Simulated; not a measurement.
# The substitutional impurity Pt_C in C (Fd-3m) at charge 0, part 2 of 2

One charge state (0) of a substitutional impurity in C (Fd-3m), run in a cell of 128 host atoms with 1 C taken out and 1 Pt put in.

Plane-wave PAW DFT, PBEsol; relaxation and single points of a defect supercell.

So far: Starting point; Relaxation, PBEsol.

**3. Single point on the relaxed structure**

Level of this step: plane-wave PAW DFT, PBEsol; single point of a neutral defect supercell on the structure relaxed with PBEsol; PAW set soft_1.

The relaxed structure is kept and the sampling changed to a 2×2×2 shifted mesh. This run also reports how far each state near the gap is spread.

The sampling is now a 2×2×2 shifted mesh.

The input, q0.point/input.yaml:

```yaml
crystal:
  checkpoint: "../q0.relax.run"
  host: checkpoint
basis:
  ecutwfc: 420
  xc_grid: 2
hamiltonian:
  xc: pbesol
  pseudopotentials: { kind: paw, paw: { folder: soft_1 }, xc_functional: pbe }
kpoints:
  mp_grid: { grid: [2, 2, 2], shift: [0.5, 0.5, 0.5] }
scf:
  occupations: { method: fermi_dirac, width: 0.01 }
  max_iter: 80
output:
  forces: true
  eigenvalues: true
  charged_corrections:
    epsilon: 5.87
    static_epsilon: 5.87
    defect_position: [0.5, 0.5, 0.5]
  eigenstates: { localisation: true }
  populations: true
  band_densities: [{ bands: [v1, v1] }, { bands: [c1, c1] }]
  write_density: true
  write_potential: true
  volumetric_format: npy
  elf: true
checkpoint:
  read: "../q0.relax.run"
  write: "../q0.point.run"
  compress: false
  write_wavefunctions: false
  write_every: 100000
```

The run is started by

```
> dft run input.yaml --threads 4 --pin off --max-ram 7536MiB --backend cpu --events-out ev --progress --plain --runs-dir out
```

Numbers of over 12 decimals in the logs are rounded to 6 here.

The log of the run:

```text
[...]
crystal.checkpoint: the structure is that of <dir>, a `relax` run, at its step 13: its result, under pbesol at a charge of 0 e; 128 atoms read, 0 with a starting moment; crystal.structure_sha256 for this input is
[...]
Crystal: 128 atoms, lattice volume = 718.100 Å³
Basis set: ecut = 420 eV, 14163 PW (Γ), exchange–correlation on 144×144×144 points (8 copies of the dense FFT grid, shifted against one another)
Bands: 391, of which v1, the nominal top of the filled ones, is band 263 counted from 1 (262 counted from 0)
Symmetry: 1 space group operations
[...]
k-points: 4 of 8 (time reversal used)
[...]
iter 1 solved again at ethr=5.14e-5 eV; its pass at ethr=3.10e-3 eV (dr2=2.71e-1 eV) is discarded
[...]
SCF iter   7: F=-43699.246239 eV  HF=-43699.246239 eV  |F-HF|=4.64e-8  |Δ(HF+E_count)|=   3.04e-7  Δρ=2.34e-6  dr2=5.99e-8  ethr=1.90e-11  ⟨swp⟩=13.5  Hψ=10824  notcnv=0
SCF 1 converged in 7 iterations: F = -43699.246239 eV  dr2 = 5.99e-8
[...]
SCF converged after 7 iterations
Free energy (F): -43699.246239 eV
[...]
Internal energy: -43699.246235 eV  (E = F + TS)
E sigma→0 (E₀):  -43699.246237 eV
Entropy (-TS):   -0.000004 eV (-0.000 meV/atom)
Fermi energy:    16.534800 eV
[...]
--- Forces (eV/Å), atoms counted from 1 ---
  atom   1  C      0.03705202     0.03588936     0.03554296
  atom   2  C     -0.04112921    -0.03464886    -0.03361703
  [... 51 atoms left out ...]
  atom  54  C      0.28529784     0.19682151     0.19460926
  atom  55  C      0.12006121    -0.20195775    -0.07481510
  [... 5 atoms left out ...]
  atom  61  C      0.12014725    -0.07484060    -0.20141179
  [... 16 atoms left out ...]
  atom  78  C     -0.13343236     0.00420919     0.09247787
  atom  79  C     -0.14634623     0.08796042    -0.07389770
  [... 4 atoms left out ...]
  atom  84  C     -0.13583497     0.09298842     0.00824359
  atom  85  Pt    -0.11903675     0.17810538     0.18035942
  atom  86  C      0.16921402    -0.28033945    -0.28443685
  [... 4 atoms left out ...]
  atom  91  C     -0.14601501    -0.07310763     0.08779033
  [... 17 atoms left out ...]
  atom 109  C     -0.07993904     0.08197561    -0.18698540
  [... 19 atoms left out ...]
  max |Σ_I F_I| component: 3.33e-5 eV/Å
--- Band table (eV) ---
[...]
[... further k-points left out ...]
--- Löwdin populations: 128 sites ---
  site symbol       q [e]
     0      C      3.9874
     1      C      3.9872
  [... 51 atoms left out ...]
    53      C      4.0537
    54      C      4.0018
  [... 5 atoms left out ...]
    60      C      4.0018
  [... 16 atoms left out ...]
    77      C      4.1103
    78      C      4.0122
  [... 4 atoms left out ...]
    83      C      4.1113
    84     Pt     16.9851
    85      C      4.3410
  [... 4 atoms left out ...]
    90      C      4.0124
  [... 17 atoms left out ...]
   108      C      4.0117
  [... 19 atoms left out ...]
  spilling = 0.003451 (of n_electrons = 526.000000)
--- Band densities, each state counted as filled ---
  window                                       electrons  max residual (eV)  cut levels
  bands: [v1, v1]                               2.000000             1.1e-9           0
  bands: [c1, c1]                               2.000000             1.5e-4           0
```

Run time: 2.6 min. Hardware: 4 threads of Arm Neoverse V1, shared host; peak memory 4.9 GiB.

Reading the cycles: dr2 is the Hartree energy of the density residual (eV), the measure of convergence; HF is the Harris–Foulkes estimate of the energy, which meets the free energy F at convergence.

Under PBEsol at a 2×2×2 shifted mesh the largest force component on this structure is 0.29 eV/Å, so it isn't at rest in these settings.

From eigenstates.tsv, first k-point; energies on the run's zero. The participation number counts the atoms that a state is spread over, of 128; bands count from 0.

```csv
spin,band,energy (eV),occupation,participation,largest share on,share
both,257,12.658,2.00,113.9,Pt85,0.02
both,258,12.698,2.00,93.5,Pt85,0.05
both,259,13.119,2.00,121.7,Pt85,0.02
both,260,13.594,2.00,120.6,Pt85,0.01
both,261,13.607,2.00,120.1,Pt85,0.01
both,262,16.368,2.00,8.4,C86,0.25
both,263,16.969,0.00,9.1,Pt85,0.24
both,264,17.059,0.00,9.2,Pt85,0.24
both,265,18.435,0.00,118.3,C109,0.01
both,266,18.463,0.00,116.2,C53,0.01
both,267,18.507,0.00,116.6,C128,0.02
```

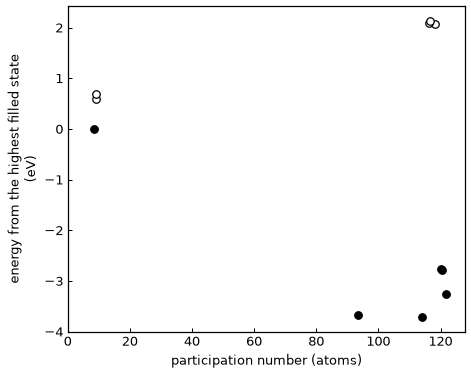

States next to the filling edge at the first k-point: energy against spread. Filled marks are occupied, open marks empty.

Under PBEsol at the first k-point of a 2×2×2 shifted mesh, the highest filled state is spread over 8 of 128 atoms, and the lowest empty one, 0.60 eV above it, is spread over 9 of 128 atoms.

Valence electrons by atom (Löwdin), nearest atoms first, with the excess over far atoms of the same element, which can also hold differences between inequivalent host sites (the log counts sites from 0):

```csv
atom,distance from the centre (Å),electrons,excess
Pt85,0.17,16.985,-
C54,1.77,4.054,0.066
C78,1.80,4.110,0.123
C84,1.80,4.111,0.124
C86,2.01,4.341,0.354
C79,2.54,4.012,0.025
C91,2.54,4.012,0.025
C55,2.55,4.002,0.014
```

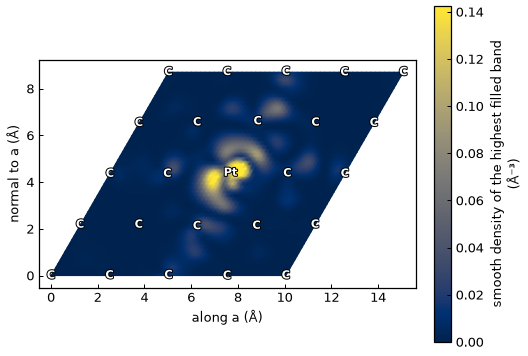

Smooth density of the highest filled band in the ac plane at fractional y = 0.500, through the centre, with atoms of C and Pt within 0.45 Å of it.

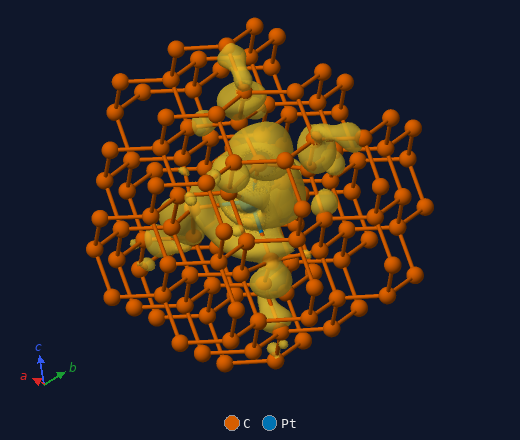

Surface of smooth density of the highest filled band = 0.015 Å⁻³, which holds about 70 % of the integral of its size. Atoms within 5.5 Å of the centre are drawn.

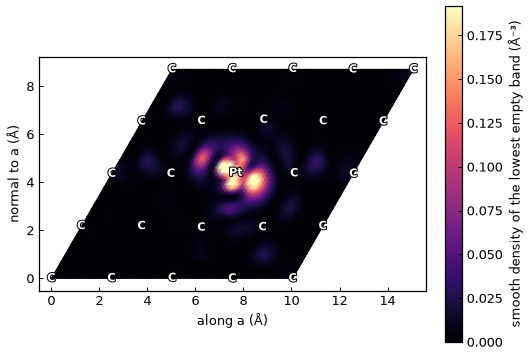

Smooth density of the lowest empty band in the ac plane at fractional y = 0.500, through the centre, with atoms of C and Pt within 0.45 Å of it.

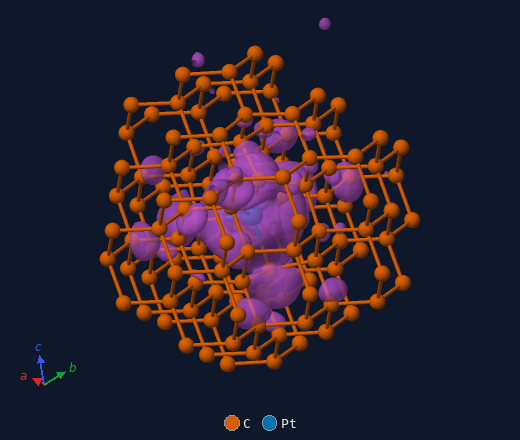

Surface of smooth density of the lowest empty band = 0.01 Å⁻³, which holds about 70 % of the integral of its size. Atoms within 5.5 Å of the centre are drawn.

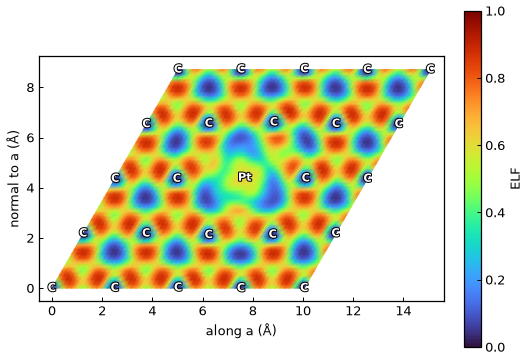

ELF in the ac plane at fractional y = 0.500, through the centre, with atoms of C and Pt within 0.45 Å of it. It is the smooth field of the valence electrons, not physical close to the nuclei.

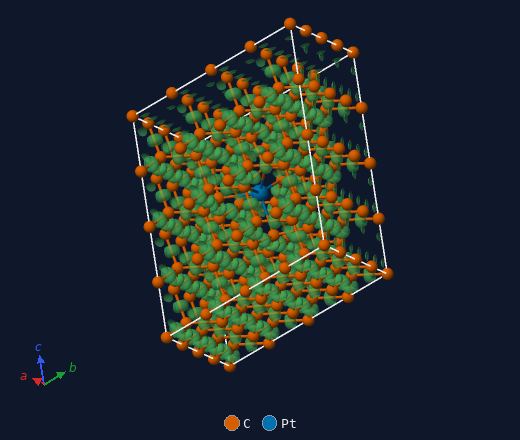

Surface of ELF = 0.85. Bonds to atoms that aren't drawn are left out.

**4. Summary of results**

| Quantity | Value |
| --- | --- |
| charge | 0 |
| total moment | none, the run has no spin polarisation |
| energy over the lowest state of this charge, uncorrected | 0.03 eV |
| energy gained in the first finished relaxation of this state as set up | 24.28 eV, from the randomly displaced start |
| largest displacement from the ideal sites | 0.48 Å |
| neighbours of Pt85 | C 1.85, C 1.86, C 1.86, C 1.87, C 2.43, C 2.49, C 2.49, C 2.53, C 2.53 Å |
| move of Pt85 off its site | 0.18 Å |
| highest filled state at the first k-point | spread over 8 of 128 atoms |
| lowest empty state at the first k-point | 0.60 eV above it, spread over 9 of 128 atoms |

What this shows: At charge 0 the cell relaxes by 24.28 eV from its start (a figure that depends in part on that start) in its first finished relaxation; after the last one (PBEsol) atoms stand up to 0.48 Å from the ideal sites; at the first k-point the highest filled state is spread over 8 of 128 atoms and the lowest empty one lies 0.60 eV above it. place-levels (PBEsol) holds charge 0 at 2 μB (lowest) and 0 μB (0.03 eV over the lowest), and puts (+1/0) at 1.96 eV and (0/−1) at 3.26 eV above the valence top, with a gap of 4.02 eV. Another run of this charge, with another spin or start, lies 0.03 eV lower under PBEsol at a 2×2×2 shifted mesh, a margin that sampling or further relaxation can turn. The energy fell by 24.279 eV from the randomly displaced start; against the sites as typed, C86 ends farthest off, by 0.48 Å, once the mean shift is taken out. Limits: PBEsol makes the gap too small and tends to spread out bound carriers; spin–orbit coupling, which can matter with heavy atoms, is left out; force components of up to 0.29 eV/Å remain in a run at the final settings.

[Logs are printed without paths, hosts, clocks, repeated set-up lines and the standing remarks that a program may print on its own settings, such as how far it seeks lower states.]

[Hosts, paths, dates, database ids (printed as entryN), source tags and the programs' standing remarks are cut or masked in the printed files.]

[A defect's name tells the site on which it was built; relaxed atoms can leave that site.]

[For some hosts the program warned that the k-mesh of the response run may be too coarse for force constants and the static dielectric constant; such warnings are not shown here.]
